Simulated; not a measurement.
## TaAlO4 (C2/m):H_i (+1), local modes and isotope shifts

Which modes are local to H_i in TaAlO4 (C2/m), and how do they shift with mass?

Method: plane-wave PAW DFT, LDA; finite-displacement force constants among the atoms nearest to a defect, the others at rest.

## (1) The starting structure

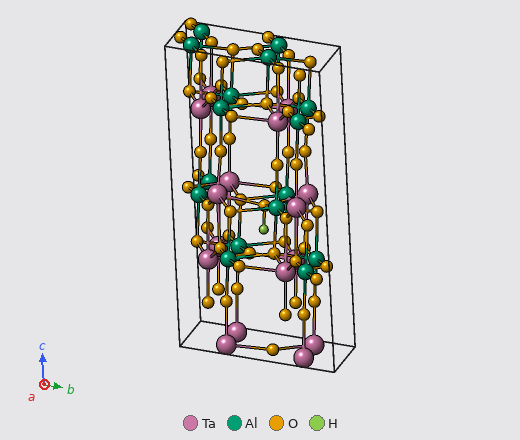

Start, viewed slightly off an axis; tantalum pink, aluminium teal, oxygen orange, hydrogen green. Some periodic images of atoms are drawn too.

The cell holds 97 atoms: 16 Ta, 16 Al, 64 O and 1 H. Cell: a = 12.622 Å, b = 12.622 Å, c = 12.806 Å, α = 106.9°, β = 106.9°, γ = 34.6°. It derives from TaAlO4 (space group C2/m). Nearest the centre at fractional (0.281, 0.781, 0.607): O41 at 0.91 Å, H97 at 1.54 Å, Ta13 at 2.00 Å, Ta85 at 2.00 Å, O92 at 2.35 Å, O20 at 2.35 Å, O22 at 2.66 Å, O94 at 2.66 Å. The cell carries charge +1.

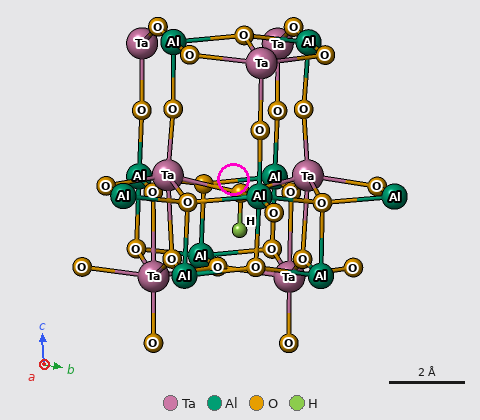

The atoms within 5 Å of the centre. A ring marks the centre wherever it is empty.

The cell's shortest repeat is 7.5 Å.

## (2) Vibrational modes, charge +1

Displacing only the atoms next to the defect is far cheaper than the whole cell and serves for modes that stay there; each atom costs up to six self-consistent solves.

The 5 atoms nearest to the defect's light atom are displaced in turn, the others stay at rest.

File phon.qp1/input.yaml:

```yaml
crystal:
  lattice:
    - [12.05177286, -3.74990733, 0.00203299]
    - [12.05177286, 3.74990733, 0.00203299]
    - [-3.90277822, 0.0, 12.1971294]
  atoms:
    - { symbol: Ta, position: [0.05270364047, 0.05235520428, 0.11729419934] }
    - { symbol: Ta, position: [0.4471100677, 0.44633870702, 0.38320239792] }
    - { symbol: Al, position: [0.0993598652, 0.1020382392, 0.41122029603] }
[... 3 atom lines left out ...]
    - { symbol: O, position: [0.03902776952, 0.01943638377, 0.43512945105] }
[... 3 atom lines left out ...]
    - { symbol: O, position: [0.369452814, 0.36847813282, 0.42982960135] }
[... 1 atom line left out ...]
    - { symbol: Ta, position: [0.04423808575, 0.06039995377, 0.61926181205] }
[... 1 atom line left out ...]
    - { symbol: Al, position: [0.10198589826, 0.0996706215, 0.91421570593] }
    - { symbol: Al, position: [0.39987115457, 0.39954564958, 0.59078369644] }
[... 2 atom lines left out ...]
    - { symbol: O, position: [0.02956554012, 0.02911263671, 0.93512646518] }
    - { symbol: O, position: [0.4761723987, 0.46665266875, 0.56892828318] }
    - { symbol: O, position: [0.43006725807, 0.42901075084, 0.73783207154] }
    - { symbol: O, position: [0.08115768879, 0.06182018407, 0.76499097383] }
[... 1 atom line left out ...]
    - { symbol: O, position: [0.13265142137, 0.12882396161, 0.57412056154] }
[... 2 atom lines left out ...]
    - { symbol: Al, position: [0.10080629816, 0.60028257495, 0.41163241505] }
[... 2 atom lines left out ...]
    - { symbol: O, position: [0.18072923529, 0.68021063966, 0.40200803228] }
[... 4 atom lines left out ...]
    - { symbol: O, position: [0.36847584409, 0.86794297604, 0.43266535156] }
[... 2 atom lines left out ...]
    - { symbol: Ta, position: [0.44713708446, 0.94661623718, 0.88568984554] }
[... 1 atom line left out ...]
    - { symbol: Al, position: [0.40310279916, 0.90255894019, 0.59114603061] }
    - { symbol: O, position: [0.31318074356, 0.81262504891, 0.58300191055] }
[... 3 atom lines left out ...]
    - { symbol: O, position: [0.42439175079, 0.92390705977, 0.73675125186] }
[... 1 atom line left out ...]
    - { symbol: O, position: [0.36863793183, 0.86811711798, 0.93175321522] }
    - { symbol: O, position: [0.13256749492, 0.63203297744, 0.57157653085] }
[... 16 atom lines left out ...]
    - { symbol: O, position: [0.81915587256, 0.3186019506, 0.59886242023] }
[... 8 atom lines left out ...]
    - { symbol: Ta, position: [0.94685760818, 0.94658918028, 0.38320363415] }
    - { symbol: Al, position: [0.60257291935, 0.59883311219, 0.41122489626] }
[... 3 atom lines left out ...]
    - { symbol: O, position: [0.51994982021, 0.53851637564, 0.43513048833] }
[... 3 atom lines left out ...]
    - { symbol: O, position: [0.86900240547, 0.86892244832, 0.42982888839] }
[... 1 atom line left out ...]
    - { symbol: Ta, position: [0.56096547676, 0.54368817004, 0.6192881121] }
[... 1 atom line left out ...]
    - { symbol: Al, position: [0.60020930363, 0.60145712974, 0.91423449406] }
    - { symbol: Al, position: [0.90006921646, 0.89934083877, 0.59077803355] }
[... 2 atom lines left out ...]
    - { symbol: O, position: [0.52961471309, 0.52906518929, 0.93512887976] }
    - { symbol: O, position: [0.96721747, 0.97559140415, 0.56890692475] }
    - { symbol: O, position: [0.92953318308, 0.92954834691, 0.73782676072] }
    - { symbol: O, position: [0.5623762611, 0.58061965238, 0.7650143742] }
[... 1 atom line left out ...]
    - { symbol: O, position: [0.62935482297, 0.6321189242, 0.57412710243] }
    - { symbol: H, position: [0.29782965354, 0.79717128727, 0.50030639969] }
  host:
    repeats: [2, 2, 2]
    atoms:
      - { symbol: Ta, position: [0.10593714, 0.10593714, 0.23198019] }
      - { symbol: Ta, position: [0.89406286, 0.89406286, 0.76801981] }
      # ... 10 more atoms of the perfect host
total_charge: 1
basis:
  ecutwfc: 420
  xc_grid: 2
hamiltonian:
  xc: lda
kpoints:
  mp_grid: { grid: [1, 1, 1] }
scf:
  occupations: { method: fermi_dirac, width: 0.01 }
  max_iter: 100
output: {}
checkpoint:
  read: "../qp1.relax_smeared.run"
  write: "../phon.qp1.run"
  compress: false
  write_wavefunctions: false
  write_every: 100000
phonons:
  supercell: [1, 1, 1]
  displaced_sites: [6, 34, 40, 78, 96]
```

Launch:

```
$ dft run input.yaml --threads 4 --pin off --max-ram 7536MiB --backend cpu --events-out ev --progress --plain --runs-dir out
```

Numbers of over 12 decimals in the logs are rounded to 6 here.

The program printed:

```text
[... repeated set-up lines and file paths are left out, and long positions are rounded to six places ...]
Engine: dft, x86_64-unknown-linux-gnu
Pseudopotentials: kind: paw
Pseudopotential: Ta, paw, valence charge 13, recommended cutoff 420 eV (normal), Ta.paw
Pseudopotential: Al, paw, valence charge 3, recommended cutoff 420 eV (normal), Al.paw
Pseudopotential: O, paw, valence charge 6, recommended cutoff 420 eV (normal), O.paw
Pseudopotential: H, paw, valence charge 1, recommended cutoff 420 eV (normal), H.paw
Functional definition: SPW92
  exchange = slater_x
  correlation = pw_c
Crystal: 97 atoms, lattice volume = 1102.510 Å³
Basis set: ecut = 420 eV, 21545 PW (Γ), exchange–correlation on 180×180×180 points (8 copies of the dense FFT grid, shifted against one another)
Bands: 417, of which v1, the nominal top of the filled ones, is band 320 counted from 1 (319 counted from 0)
Symmetry: 1 space group operations
k-points: 1
Non-local potential: Ta, projectors of the file, l = 0: 3, l = 1: 2, l = 2: 2, l = 3: 1
Non-local potential: Al, projectors of the file, l = 0: 2, l = 1: 2, l = 2: 1
Non-local potential: O, projectors of the file, l = 0: 2, l = 1: 2, l = 2: 1
Non-local potential: H, projectors of the file, l = 0: 2, l = 1: 1
PAW form: soft (Blöchl's): semilocal exchange-correlation on the pseudo side does not see the compensation charge
PAW frozen core: Ta, regenerated for the run's functional, and the local potential with it (the file was generated under x = pbe(κ = 0.804, μ = 0.219515), c = pbe(β = 0.066725))
PAW frozen core: Al, regenerated for the run's functional, and the local potential with it (the file was generated under x = pbe(κ = 0.804, μ = 0.219515), c = pbe(β = 0.066725))
PAW frozen core: O, regenerated for the run's functional, and the local potential with it (the file was generated under x = pbe(κ = 0.804, μ = 0.219515), c = pbe(β = 0.066725))
PAW one-centre angular grid: Ta, 590 points (default); XC on 64 Gauss nodes
PAW one-centre angular grid: Al, 110 points (default); XC on 64 Gauss nodes
PAW one-centre angular grid: O, 110 points (default); XC on 64 Gauss nodes
PAW one-centre angular grid: H, 110 points (default); XC on 64 Gauss nodes
Initial density: read from a saved state, or passed on in memory by an earlier SCF of this step, an earlier step, the calling program or the single point that the run made first
Initial wavefunctions: those read from a saved state, or passed on in memory by an earlier step or the calling program
Functional: x = slater, c = lda
iter 1 solved again at ethr=2.50e-12 eV; its pass at ethr=3.10e-3 eV (dr2=1.60e-8 eV) is discarded
SCF iter   1: F=—  HF=-198819.249937 eV  |F-HF|=—  |Δ(HF+E_count)|=         —  Δρ=1.02e-6  dr2=1.60e-8  ethr=2.50e-12  ⟨swp⟩=3.0  Hψ=1455  notcnv=0
preconditioner: auto → Resta (q_TF=auto, 2.492 Å⁻¹)  ε∞=4.6  [insulator: Δε(μ)=3.942 eV  Ē_g=13.320 eV  σ=0.010 eV  W_gap=1.00  n_scr=264 (ndim 8)  ℏωp=25.3 eV  f_vac=0.090  D(μ)=0.00/eV (n_scr^D=0)  ε∞_Penn≈4.6]
SCF iter   2: F=—  HF=-198819.249937 eV  |F-HF|=—  |Δ(HF+E_count)|=   1.11e-9  Δρ=5.60e-7  dr2=6.41e-9  ethr=2.50e-12  ⟨swp⟩=2.0  Hψ=578  notcnv=0
SCF iter   3: F=—  HF=-198819.249937 eV  |F-HF|=—  |Δ(HF+E_count)|=  1.46e-10  Δρ=3.50e-7  dr2=2.77e-9  ethr=1.00e-12  ⟨swp⟩=2.0  Hψ=527  notcnv=0
SCF iter   4: F=—  HF=-198819.249937 eV  |F-HF|=—  |Δ(HF+E_count)|=  1.16e-10  Δρ=1.59e-7  dr2=2.68e-10  ethr=1.00e-12  ⟨swp⟩=2.0  Hψ=515  notcnv=0
SCF iter   5: F=-198819.249937 eV  HF=-198819.249937 eV  |F-HF|=2.91e-11  |Δ(HF+E_count)|=  5.82e-11  Δρ=5.10e-8  dr2=3.06e-11  ethr=1.00e-12  ⟨swp⟩=3.0  Hψ=1405  notcnv=0
SCF 1 converged in 5 iterations: F = -198819.249937 eV  dr2 = 3.06e-11
[...]
SCF 2 converged in 11 iterations: F = -198819.249828 eV  dr2 = 5.17e-13
[...]
SCF 3 converged in 6 iterations: F = -198819.249828 eV  dr2 = 4.07e-13
[...]
SCF 10 converged in 9 iterations: F = -198819.249929 eV  dr2 = 4.97e-13
[...]
SCF 11 converged in 4 iterations: F = -198819.249928 eV  dr2 = 5.31e-12
[...]
SCF 12 converged in 10 iterations: F = -198819.249828 eV  dr2 = 2.78e-12
[...]
SCF 13 converged in 5 iterations: F = -198819.249833 eV  dr2 = 3.97e-12
[...]
SCF 14 converged in 9 iterations: F = -198819.249907 eV  dr2 = 3.78e-12
[...]
eigensolver tolerance schedule calibrated: the retry pair's looser diagonalisation under-reported the residual by θ = 0.71 (0.11/decade); [...]
[...]
SCF 27 converged in 5 iterations: F = -198819.249828 eV  dr2 = 6.23e-12
[...]
SCF 28 converged in 9 iterations: F = -198819.249920 eV  dr2 = 2.06e-12
[...]
SCF 29 converged in 5 iterations: F = -198819.249922 eV  dr2 = 3.16e-12
[...]
SCF 30 converged in 10 iterations: F = -198819.249896 eV  dr2 = 3.45e-12
[...]
SCF 31 converged in 5 iterations: F = -198819.249899 eV  dr2 = 2.43e-12
SCF converged after 5 iterations
Free energy (F): -198819.249937 eV
Harris-Foulkes:  -198819.249937 eV  (|F-HF|=2.91e-11)
Internal energy: -198819.249937 eV  (E = F + TS)
E sigma→0 (E₀):  -198819.249937 eV
Fermi energy:    8.627163 eV
--- Per-component energies (eV) ---
  E_band       = -4227.185303
  E_kinetic    = 17507.295850
  E_local      = -43690.644582  (includes V_loc(G=0)·N_el)
  E_nonlocal   = 3695.130996
  E_hartree    = 16168.766820
  E_xc         = -8755.588297
  E_vxc        = -9722.715061  (∫ρ·V_xc dr)
  E_paw        = -146930.859417  (= ΣΔE_a)
  E_vpaw       = -4353.949859  (= ΣTr[D̂ρ^β])
  E_aug_tail   = 0.163600  (compensation charges beyond the density's cutoff)
  E_ewald      = -36824.751790
  E_core_change = 11.236884  (= ΣΔE_core)
  E_smearing   = -0.000000  (= −TS)
  E_closure    = -0.000000  (closes the sum)
  E_deformation_potential = 16.543847  (in the stress; not in F)
  Σ components = -198819.249937   (vs F -198819.249937, Δ=0.00e0)
--- Forces (eV/Å), atoms counted from 1 ---
  atom   1  Ta     0.00068036    -0.00071925     0.00452879
  atom   2  Ta     0.00115898     0.00098058     0.00067102
  [... 4 atoms left out ...]
  atom   7  O     -0.00006243     0.00053513    -0.00098652
  [... 5 atoms left out ...]
  atom  13  Ta    -0.00045068    -0.00023103    -0.00145199
  [... 6 atoms left out ...]
  atom  20  O     -0.00042057     0.00031385     0.00106057
  [... 1 atom left out ...]
  atom  22  O      0.00038299     0.00045819     0.00110881
  [... 18 atoms left out ...]
  atom  41  O      0.00003705    -0.00037666     0.00054797
  [... 37 atoms left out ...]
  atom  79  O     -0.00007548    -0.00052679    -0.00053657
  [... 5 atoms left out ...]
  atom  85  Ta    -0.00152453     0.00074623    -0.00379532
  [... 6 atoms left out ...]
  atom  92  O      0.00008835     0.00086221     0.00229627
  [... 1 atom left out ...]
  atom  94  O      0.00025358    -0.00044043    -0.00014705
  [... 2 atoms left out ...]
  atom  97  H      0.00018334     0.00016746    -0.00086896
  max |Σ_I F_I| component: 2.16e-7 eV/Å
--- Band table (eV) ---
  k-point 0: bands = ["-60.4088", "-60.4069", "-60.1212", "-60.1196", [... 409 left out ...] "16.9743", "17.1326", "17.1833", "17.2172"]
--- Phonons: 30 displaced members + reference (amplitude 0.0025 Å, Σ member SCF iterations 215) ---
  symmetry images taken by strict's conditions (phonons.symmetry_images: auto; settled by no image being taken that strict refuses)
  force constants formed among 5 of 97 sites (O 6, O 34, O 40, O 78, H 96); the other 92 at rest. The modes move the named sites alone.
  the frequencies, the zero-point energy and the sums are of the block with the acoustic sum rule laid on its rows. Row sums over every site: 2.9e-4 eV/Å² at the most
  transpose residual: 1.1e-4 eV/Å²
  largest component of a force at the reference: 2.4e-3 eV/Å on a named site, 4.5e-3 eV/Å on a site at rest
  frequencies among the named sites at Γ of the cell (cm⁻¹): 251.15 262.21 331.66 398.29 437.86 456.45 477.44 501.59 574.54 679.42 750.50 767.21 837.68 924.31 3116.91
  unstable modes among the named sites: 0
  frequencies as built, with no sum rule (cm⁻¹): 251.15 262.21 331.65 398.29 437.86 456.45 477.44 501.59 574.54 679.42 750.50 767.20 837.67 924.31 3116.91
  zero-point energy: 0.667483 eV/cell   skipped modes (ω ≤ 0): 0
  not written: the harmonic force-constant file, the file of eigenvectors (these modes' are written with the force constants), the density of states and the dispersion, which are of every site
```

Run time: 1.8 min. Hardware: 4 threads of AMD EPYC 9R45, shared host; peak memory 1.8 GiB; 6.7 min of CPU time.

Frequencies (cm⁻¹): 251, 262, 332, 398, 438, 456, 477, 502, 575, 679, 750, 767, 838, 924, 3117.

The highest modes, neighbours within 0.3 cm⁻¹ together, with the atoms that hold the largest share of the mass-weighted motion:

| mode (cm⁻¹) | modes | mostly on | share |
| --- | --- | --- | --- |
| 3117 | 1 | H97 | 0.95 |
| 924 | 1 | H97 | 0.69 |
| 838 | 1 | H97 | 0.63 |
| 767 | 1 | 2 O atoms | 0.71 |
| 750 | 1 | 3 O atoms | 0.96 |
| 679 | 1 | O41 | 0.71 |
| 575 | 1 | O35 | 0.98 |
| 502 | 1 | 4 O atoms | 0.97 |
| 477 | 1 | O35 | 0.84 |
| 456 | 1 | 4 O atoms | 0.99 |
| 438 | 1 | 2 O atoms | 0.98 |
| 398 | 1 | 4 O atoms | 0.96 |

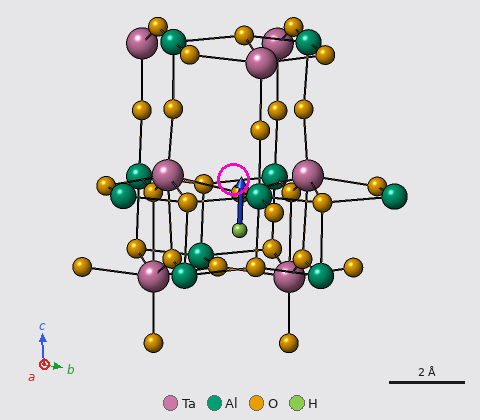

Displacements in the mode at 3117 cm⁻¹; arrows are exaggerated. A ring marks the centre wherever it is empty.

The same force constants with one atom's mass changed (harmonic; one of equivalent atoms and modes; a selection: the three modes with most weight on each atom were tried, and rows pass where the shift fits the atom's share). 0.113 u is the muon, whose zero-point motion makes the harmonic value poor.

| atom | mass (u) | new mass (u) | mode (cm⁻¹) | with the new mass (cm⁻¹) | old over new |
| --- | --- | --- | --- | --- | --- |
| H97 | 1.008 | 0.113 | 3117 | 9072 | 0.344 |
| H97 | 1.008 | 2.014 | 3117 | 2264 | 1.377 |
| H97 | 1.008 | 2.014 | 924 | 804 | 1.149 |
| H97 | 1.008 | 3.016 | 3117 | 1899 | 1.642 |
| O41 | 15.999 | 17.999 | 679 | 650 | 1.046 |
| O79 | 15.999 | 17.999 | 438 | 423 | 1.035 |
| O41 | 15.999 | 17.999 | 398 | 382 | 1.042 |
| O41 | 15.999 | 17.999 | 332 | 319 | 1.041 |

## (3) What came out

| Quantity | Value |
| --- | --- |
| atoms displaced | 5 |
| highest modes | 3117, 924, 838, 767 cm⁻¹ |
| highest mode lies on | H97, share 0.95 |

The highest mode among the displaced atoms lies at 3117 cm⁻¹, with a share of 0.95 on H97. More than 3 % above the host's highest zone-centre mode (1053 cm⁻¹, from a linear-response run of the host's unit cell, which may be at another functional or a lower cutoff, so it is good to some per cent) lie 3117 cm⁻¹ (H97). A mode above the host's spectrum can't spread into the crystal, and holding atoms can only lower the highest mode, so that one is local unless the host has higher modes off the zone centre. In the relaxed cell the nearest neighbours of H97 are O41 at 1.01 Å, O79 at 1.98 Å and O7 at 1.98 Å. Deuterium moves the 3117 cm⁻¹ mode to 2264 cm⁻¹, a ratio of 1.377 against √2 = 1.414 for a hydrogen on a fixed wall. These values are harmonic: anharmonicity lowers a free stretch of hydrogen by some per cent, and for hydrogen in a short hydrogen bond or a bridge it is much larger. Limits: harmonic modes at zero temperature, the far atoms held, one cell of 97 atoms sampled at the zone centre, and LDA's own bond lengths, which move frequencies by a few per cent.

[Logs are printed without paths, hosts, clocks, repeated set-up lines and the standing remarks that a program may print on its own settings, such as how far it seeks lower states.]

[Hosts, paths, dates, database ids (printed as entryN), source tags and the programs' standing remarks are cut or masked in the printed files.]

[For some hosts the program warned that the k-mesh of the response run may be too coarse for force constants and the static dielectric constant; such warnings are not shown here.]
